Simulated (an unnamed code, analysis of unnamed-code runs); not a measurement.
# Where Te_Si puts its levels in the gap of Si (Fd-3m)

Charge states of Te_Si in Si (Fd-3m), set against the band edges. Model: a cell of 64 host atoms with 1 Si taken out and 1 Te put in.

Calculated with the unnamed code; place-levels on PBE runs: charge-transition levels and formation energies with image-charge correction and potential alignment at the atomic sites.

Experimental background.

For Si, diamond cubic (unstructured n-type silicon wafer, reference for black silicon, 300 K), “Enhanced near-infrared absorber: two-step fabricated structured black silicon and its device application” (2018, pmc:6179974) gives, by absorptance spectroscopy with Tauc analysis: band gap (indirect optical gap from Tauc plot of Kubelka-Munk function) 1.12 eV [Extrapolated Tauc tangent of Kubelka-Munk function at room temperature; phonon-assisted …].

**1. Starting point**

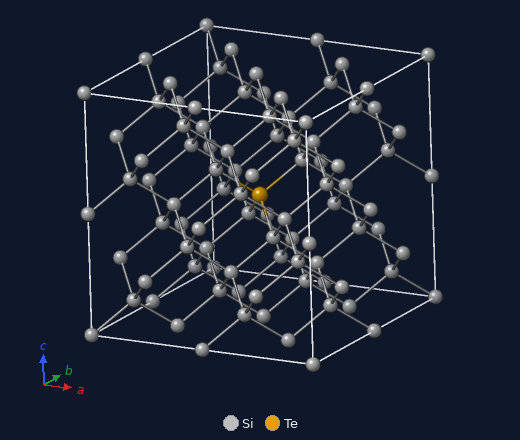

The starting structure, seen slightly off an axis (silicon light grey, tellurium orange). Bonds to atoms that aren't drawn are left out. Some periodic images of atoms are drawn too.

The cell holds 64 atoms: 63 Si and 1 Te. Cell: a = 10.940 Å, b = 10.940 Å, c = 10.940 Å, α = 90.0°, β = 90.0°, γ = 90.0°. It derives from Si (space group Fd-3m). Nearest the centre at fractional (0.500, 0.500, 0.500): Te57 at 0.00 Å, Si16 at 2.37 Å, Si38 at 2.37 Å, Si23 at 2.37 Å, Si61 at 2.37 Å, Si28 at 3.87 Å, Si19 at 3.87 Å, Si12 at 3.87 Å.

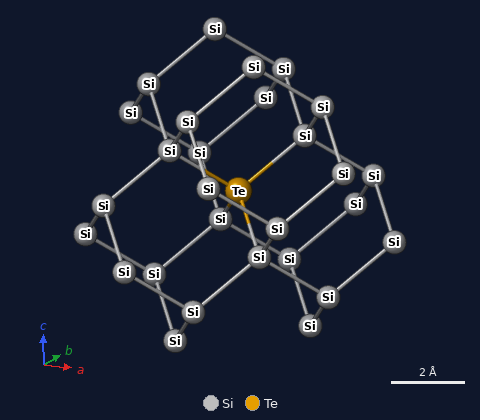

The atoms within 5 Å of the centre.

As a file:

```xyz
64
Lattice="10.9396 0.0000 0.0000 0.0000 10.9396 0.0000 0.0000 0.0000 10.9396" Properties=species:S:1:pos:R:3 pbc="T T T"
Si    0.0000    0.0000    0.0000
Si    0.0000    2.7349    2.7349
Si    2.7349    0.0000    2.7349
Si    2.7349    2.7349    0.0000
Si    1.3675    1.3675    1.3675
Si    1.3675    4.1024    4.1024
Si    4.1024    1.3675    4.1024
Si    4.1024    4.1024    1.3675
Si    0.0000    0.0000    5.4698
Si    0.0000    2.7349    8.2047
Si    2.7349    0.0000    8.2047
Si    2.7349    2.7349    5.4698
Si    1.3675    1.3675    6.8373
Si    1.3675    4.1024    9.5722
Si    4.1024    1.3675    9.5722
Si    4.1024    4.1024    6.8373
Si    0.0000    5.4698    0.0000
Si    0.0000    8.2047    2.7349
Si    2.7349    5.4698    2.7349
Si    2.7349    8.2047    0.0000
Si    1.3675    6.8373    1.3675
Si    1.3675    9.5722    4.1024
Si    4.1024    6.8373    4.1024
Si    4.1024    9.5722    1.3675
Si    0.0000    5.4698    5.4698
Si    0.0000    8.2047    8.2047
Si    2.7349    5.4698    8.2047
Si    2.7349    8.2047    5.4698
Si    1.3675    6.8373    6.8373
Si    1.3675    9.5722    9.5722
Si    4.1024    6.8373    9.5722
Si    4.1024    9.5722    6.8373
Si    5.4698    0.0000    0.0000
Si    5.4698    2.7349    2.7349
Si    8.2047    0.0000    2.7349
Si    8.2047    2.7349    0.0000
Si    6.8373    1.3675    1.3675
Si    6.8373    4.1024    4.1024
Si    9.5722    1.3675    4.1024
Si    9.5722    4.1024    1.3675
Si    5.4698    0.0000    5.4698
Si    5.4698    2.7349    8.2047
Si    8.2047    0.0000    8.2047
Si    8.2047    2.7349    5.4698
Si    6.8373    1.3675    6.8373
Si    6.8373    4.1024    9.5722
Si    9.5722    1.3675    9.5722
Si    9.5722    4.1024    6.8373
Si    5.4698    5.4698    0.0000
Si    5.4698    8.2047    2.7349
Si    8.2047    5.4698    2.7349
Si    8.2047    8.2047    0.0000
Si    6.8373    6.8373    1.3675
Si    6.8373    9.5722    4.1024
Si    9.5722    6.8373    4.1024
Si    9.5722    9.5722    1.3675
Te    5.4698    5.4698    5.4698
Si    5.4698    8.2047    8.2047
Si    8.2047    5.4698    8.2047
Si    8.2047    8.2047    5.4698
Si    6.8373    6.8373    6.8373
Si    6.8373    9.5722    9.5722
Si    9.5722    6.8373    9.5722
Si    9.5722    9.5722    6.8373
```

Known beforehand: the electronic dielectric constant, 12.98, and the static one, 12.98, from a response run on this crystal (DFPT, PBE) at that run's own cell.

The cell's shortest repeat is 10.9 Å.

**2. The runs of each charge state**

Levels follow from differences of total energies between charge states, each relaxed by itself.

Random displacements of about 0.05 Å break the site symmetry at the start, so that the relaxation can reach a distorted minimum if there is one. Forces are taken at the zone centre alone. The cell holds 1 electron fewer than the neutral one, with a uniform background that keeps it neutral on the whole. The electron count is odd, so at least one spin is unpaired; this run locks the moment at 1 μB.

The sampling was tested on the host first: at the k-points planned (1x1x1 Gamma-centred) its energy lies 0.104 eV an atom from the dense-mesh value, so the final energies take a denser sampling.

One of the inputs; charge, spin and start change from state to state.

qp1_M1.relax_smeared/input.yaml

```yaml
crystal:
  lattice:
    - [5.46982097, 0.0, 0.0]
    - [0.0, 5.46982097, 0.0]
    - [0.0, 0.0, 5.46982097]
  atoms:
    - { symbol: Si, position: [0.0, 0.0, 0.0] }
    - { symbol: Si, position: [0.0, 0.5, 0.5] }
    - { symbol: Si, position: [0.5, 0.0, 0.5] }
    - { symbol: Si, position: [0.5, 0.5, 0.0] }
    - { symbol: Si, position: [0.25, 0.25, 0.25] }
    - { symbol: Si, position: [0.25, 0.75, 0.75] }
    - { symbol: Si, position: [0.75, 0.25, 0.75] }
    - { symbol: Si, position: [0.75, 0.75, 0.25] }
  supercell: [2, 2, 2]
  defects: [{ substitution: { at: 56, symbol: Te } }]
total_charge: 1
basis:
  ecutwfc: 420
  xc_grid: 2
hamiltonian:
  xc: pbe
kpoints:
  mp_grid: { grid: [1, 1, 1] }
magnetization:
  spin_polarized: true
  initial_magnetization: 1
  spin_locking: { lock_magnetization: hard }
scf:
  occupations: { method: fermi_dirac, width: 0.01 }
  max_iter: 80
output:
  forces: true
  charged_corrections: { epsilon: 12.98, static_epsilon: 12.98 }
relax:
  f_tol: 0.01
  max_steps: 80
  random_displacement: { amplitude: 0.05, seed: 2971 }
checkpoint:
  write: "../qp1_M1.relax_smeared.run"
  compress: false
  write_wavefunctions: true
  write_every: 100000
```

Started as:

```bash
dft run input.yaml --threads 4 --pin off --max-ram 8478MiB --backend cpu --events-out ev --progress --plain --runs-dir out
```

The relaxed structure is kept and the sampling changed to a 2×2×2 shifted mesh.

The run of this state that the levels use, under PBE:

qp1_M1.point/input.yaml

```yaml
crystal:
  checkpoint: "../qp1_M1.relax_smeared.run"
  host: checkpoint
total_charge: 1
basis:
  ecutwfc: 420
  xc_grid: 2
hamiltonian:
  xc: pbe
kpoints:
  mp_grid: { grid: [2, 2, 2], shift: [0.5, 0.5, 0.5] }
magnetization:
  spin_polarized: true
  initial_magnetization: 1
  spin_locking: { lock_magnetization: hard }
scf:
  occupations: { method: fermi_dirac, width: 0.01 }
  max_iter: 80
output:
  forces: true
  eigenvalues: true
  charged_corrections:
    epsilon: 12.98
    static_epsilon: 12.98
    defect_position: [0.5, 0.5, 0.5]
  eigenstates: { localisation: true }
  populations: true
  efg: {}
checkpoint:
  read: "../qp1_M1.relax_smeared.run"
  write: "../qp1_M1.point.run"
  compress: false
  write_wavefunctions: false
  write_every: 100000
```

Relaxations under PBE at the zone centre alone; times on 4 threads of Arm Neoverse V2, shared host:

```
charge  moment (μB)  occupations    outcome  steps  largest displacement against the far atoms (Å)     time
     0            0  fermi-dirac  converged      6                                            0.35     43 s
    +1            1  fermi-dirac  converged      5                                            0.31     67 s
    −1            1  fermi-dirac  converged     10                                            0.36  2.6 min
     0            2  fermi-dirac  converged      6                                            0.32     88 s
```

Single points under PBE at a 2×2×2 shifted mesh; times on 4 threads of Arm Neoverse V2, shared host:

```
charge  moment (μB)  occupations    outcome     time
     0            0  fermi-dirac  converged     93 s
    +1            1  fermi-dirac  converged  3.2 min
    −1            1  fermi-dirac  converged  3.6 min
     0            2  fermi-dirac  converged  3.8 min
```

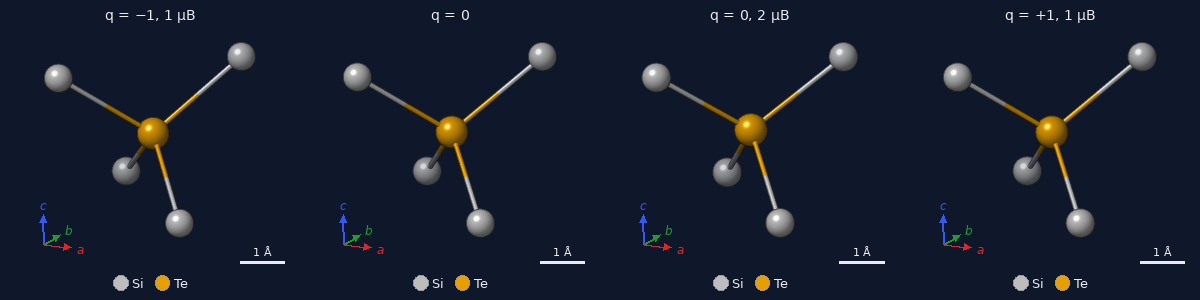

The structures near the centre after relaxation with PBE, by charge.

Distances (Å) from Te57 to the nearest atoms after relaxation with PBE:

```
charge  moment (μB)       1.       2.       3.       4.       5.       6.
    −1            1  Si 2.70  Si 2.71  Si 2.71  Si 2.73  Si 3.86  Si 3.86
     0            0  Si 2.72  Si 2.72  Si 2.72  Si 2.72  Si 3.92  Si 3.92
     0            2  Si 2.66  Si 2.66  Si 2.66  Si 2.71  Si 3.84  Si 3.84
    +1            1  Si 2.68  Si 2.68  Si 2.68  Si 2.68  Si 3.92  Si 3.92
```

**3. place-levels, PBE**

A charged cell interacts with its images and the background, and its potential has another zero than the host's. place-levels removes the first by a point-charge model, screened by the static dielectric constant since the ions have relaxed around the charge, and the second by comparing potentials at atoms far from the defect.

The host is a run of the defect-free crystal in the same cutoffs, grids and k-points, so that basis and sampling errors cancel in part in the differences. Its band edges come from a run of the primitive cell that searches the zone for them. Chemical potentials are energies per atom of Si (diamond) and Te (trigonal tellurium), run with the same functional and cutoff.

levels.point.yaml

```yaml
host:
  run: host.point.run
  levels_from: { run: edges.point.run }
states: [q0.point.run, qp1_M1.point.run, qm1_M1.point.run, q0_M2.point.run]
geometry_from:
  q0.point.run: q0.relax_smeared.run
  qp1_M1.point.run: qp1_M1.relax_smeared.run
  qm1_M1.point.run: qm1_M1.relax_smeared.run
  q0_M2.point.run: q0_M2.relax_smeared.run
chemical_potentials:
  Si:
    energy: -635.809351
    dataset: "<sha256 of the dataset>"
  Te:
    energy: -6979.958311
    dataset: <sha256 of the dataset>
epsilon: 12.98
static_epsilon: 12.98
vertical:
  - { from: qp1_M1.point.run, to: qp1_M1.point_neutral.run }
  - { from: qm1_M1.point.run, to: qm1_M1.point_neutral.run }
```

Started as:

```bash
dft place-levels levels.point.yaml -- --threads 4 --pin off --max-ram 8478MiB
```

Numbers of over 12 decimals in the logs are rounded to 6 here.

Log:

```text
[... repeated set-up lines and file paths are left out, and long positions are rounded to six places ...]
(+1/0) 0.490 eV above the valence edge, 0.118 eV under the conduction edge
(0/-1) 0.651 eV above the valence edge (+0.967 eV without the band-filling correction), in the conduction band
formation energy of charge +1: +1.398 eV with the Fermi level at the valence edge
formation energy of charge 0: +1.889 eV with the Fermi level at the valence edge
formation energy of charge -1: +2.539 eV with the Fermi level at the valence edge
vertical +1 to 0: no energy, since no alignment is typed
  the change from vertical[0].from (qp1_M1.point.run) to vertical[0].to (qp1_M1.point_neutral.run): by its potential at epsilon 12.98 it stands at 0.500 0.500 0.500, with an rms radius of about 5.6 Å (3.2 3.2 3.2 Å across the planes of the cell's vectors); [...]
vertical -1 to 0: no energy, since no alignment is typed
  the change from vertical[1].from (qm1_M1.point.run) to vertical[1].to (qm1_M1.point_neutral.run): by its potential at epsilon 12.98 it stands at 0.520 0.520 0.481, with an rms radius of about 8.0 Å (4.6 4.6 4.6 Å across the planes of the cell's vectors); [...]
  edges by pbe of host.levels_from (edges.point.run), its mesh sampled to repeats of 34.81 Å (the valence edge +0.283 eV and the conduction edge -0.321 eV from those of the host's own run), gap 0.609 eV; the host is sampled to repeats of 30.94 Å
  the defect's cells are sampled to repeats of 30.94 Å, like sampling
  charge +1: -47040.5215 eV with its correction of +0.327 eV, at epsilon 12.98, aligned at sites: +0.1831 eV, mean over 35 atomic sites at or beyond 5.47 Å from the defect at [0.5000, 0.5000, 0.5000], with +0.000000 for the charge's moments and without [...]
  charge 0: +0.000 eV for its dipole among its images, +0.000 omitted
  charge -1: -47027.0525 eV with its correction of -0.109 eV, at epsilon 12.98, aligned at sites: +0.2529 eV, mean over 35 atomic sites at or beyond 5.47 Å from the defect at [0.5000, 0.5000, 0.5000], with +0.000000 for the charge's moments and without [...]
  states[2] (qm1_M1.point.run): levels filled in part (TS 0.007 eV): its energy is of no whole electron's
  charge 0: states[3] (q0_M2.point.run) stands 0.263 eV higher, with a moment of 2.00 μB against 0.00
  states[3] (q0_M2.point.run): levels filled in part (TS 0.007 eV): its energy is of no whole electron's
  of states[1] (qp1_M1.point.run): how wide its charge is, is not read beside other atoms or cores, and a band state would take no correction. [...]
  of states[2] (qm1_M1.point.run): it parts from the run at its places by a charge that spreads by about 4.6 Å along one vector (1.9 Å or more is wide), by its potential at epsilon 12.98, taken for that of held ions (one typed too small widens it), where the [...]
  of states[3] (q0_M2.point.run): its moments are held at its close (magnetization.spin_locking), by a field of 0.145 eV a Bohr magneton, and its energy and levels are of the state that this holds: a run that lets them go can end lower; [...]
  of vertical[0].from (qp1_M1.point.run): it parts from the run at its places by a charge that spreads by about 3.2 Å along one vector (1.9 Å or more is wide), by its potential at epsilon 12.98, taken for that of held ions (one typed too small widens it), [...]
  vertical[1].from (qm1_M1.point.run): levels filled in part (TS 0.007 eV): its energy is of no whole electron's
  of vertical[1].from (qm1_M1.point.run): it parts from the run at its places by a charge that spreads by about 4.6 Å along one vector (1.9 Å or more is wide), by its potential at epsilon 12.98, taken for that of held ions (one typed too small widens it), [...]
```

It took 0.38 s on 4 threads of Arm Neoverse V2, shared host.

Levels between the charges placed, in eV above the valence top:

```
     gap (eV)  (+1/0)  (0/−1)
PBE      0.61    0.49    0.65
```

Corrections by state:

```
charge  moment (μB)  image terms and alignment (eV)  band filling (eV)  ε used  over the lowest of its charge, as the program ranks them, band filling apart (eV)
    +1          1.0                           0.327                  -   12.98                                                                              0.000
     0          0.0                           0.000                  -       -                                                                              0.000
    −1          1.0                          -0.109             -0.317   12.98                                                                              0.000
     0          2.0                           0.000                  -       -                                                                              0.263
```

The charged structures listed were also run neutral, and place-levels reads from each pair, by the potential or the spins, how wide the charge is by which they differ; that can be the carrier of either run.

```
charge  rms radius (Å)  spread where it is widest against the cell (Å)  wide from (Å)  reading
    +1             5.6                                            3.20           1.89     wide
    −1             8.0                                            4.64           1.89     wide
```

The neutral runs of these pairs need not share the spin of the lowest neutral state, and very wide values only mean spread over the cell.

From the program's caveats on the states, each cut to its opening words:

- charge +1 (1 μB): how wide its charge is, is not read beside other atoms or cores, and a band state would take no correction
- charge −1 (1 μB): it parts from the run at its places by a charge that spreads by about 4.6 Å along one vector (1.9 Å or more is wide), by its potential at epsilon 12.98, taken [...]
- charge −1 (1 μB): a band-filling correction moves a carrier to the host's band edge, which changes its energy by -0.317 eV
- charge 0 (2 μB): its moments are held at its close (magnetization.spin_locking), by a field of 0.145 eV a Bohr magneton, and its energy and levels are of the state that this [...]

Chemical potentials of the elements' reference phases, run alike. Formation energies (elemental references), with the Fermi level at the valence top and at the conduction bottom (gap 0.61 eV):

```
charge  at valence top (eV)  at conduction bottom (eV)  correction included (eV)
    +1                 1.40                       2.01                      0.33
     0                 1.89                       1.89                      0.00
    −1                 2.54                       1.93                     -0.43
```

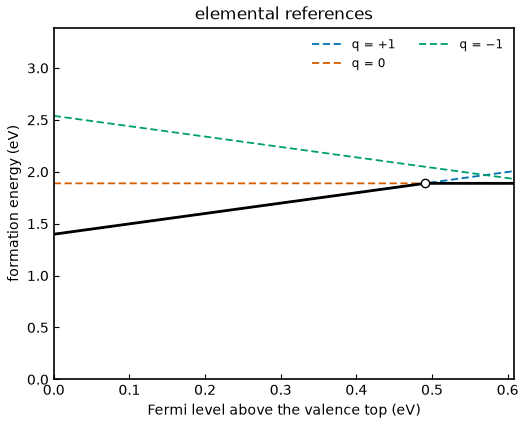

Formation energy against Fermi level; the thick line follows the lowest charge state and circles mark the transition levels.

**4. Summary of results**

- gap of the host: 0.61 eV (PBE)
- level (plus 1/0): 0.49 eV above the valence top
- level (0/minus 1): 0.65 eV above the valence top, past the conduction bottom (0.97 eV above the valence top without the band-filling term)
- lowest of the charges placed, just above the valence top (0.02 eV): +1
- lowest of the charges placed, just below the conduction bottom (0.02 eV): 0
- lowest formation energy at mid-gap of the charges run, elemental references: 1.70 eV
- standing of these levels: doubtful, see below

What this shows: Of the charges placed (−1, 0 and +1), the lowest changes at 0.49 eV (+1/0) above the valence top, in a gap of 0.61 eV. A neutral run at a charged structure lies 0.03 eV below the neutral state placed. Unless it holds a band carrier, charge 0 isn't at its lowest here, and with that energy the steps would read (+1/0) 0.46 eV and (0/−1) 0.68 eV, which can change which charges are lowest. (+1/0) lies nearer to a band edge than the share of the finite-size correction in it (0.33 eV), and that correction holds for a localised charge alone. (+1/0) lies 0.12 eV from a band edge, less than the doubt on such levels. Charges above +1 were not placed, so these runs say nothing of levels that involve them. States placed: +1 at 1 μB; 0 at 0 μB and 2 μB; −1 at 1 μB. Other spin states or structures, where not listed, weren't placed. The program finds carriers beyond a band edge of the host and adds a band-filling term at charge −1 (-0.32 eV); steps to such a charge show no bound level, and a defect level inside a band would be read the same way. Te is taken at its element; compounds, which aren't counted here, bound the chemical potentials and would shift these formation energies. What this leaves open: PBE makes the gap too small and tends to spread out bound carriers; spin–orbit coupling, which can matter with heavy atoms, is left out; force components of up to 0.19 eV/Å remain in a run at the final settings.

Computed beside measured:

| quantity | measured | PBE |
| --- | --- | --- |
| band gap (least gap of the host) (eV) | 1.12 | 0.61 (-0.51 eV) |

Measured values from pmc:6179974 (2018).

Verdict: The band gap is off by -0.51 eV: a clear miss. Local and semilocal functionals usually give gaps below the measured ones. An optical gap can lie under the band gap by the exciton's binding. Zero-point and thermal motion shift the measured gap.

[Logs are printed without paths, hosts, clocks, repeated set-up lines and the standing remarks that a program may print on its own settings, such as how far it seeks lower states.]

[Hosts, paths, dates, database ids (printed as entryN), source tags and the programs' standing remarks are cut or masked in the printed files.]

[Where a table of states has a column of steps, it counts the stored structures, which are thinned; the runs took as many ionic steps or more.]

[A defect's name tells the site on which it was built; relaxed atoms can leave that site.]

[For some hosts the program warned that the k-mesh of the response run may be too coarse for force constants and the static dielectric constant; such warnings are not shown here.]
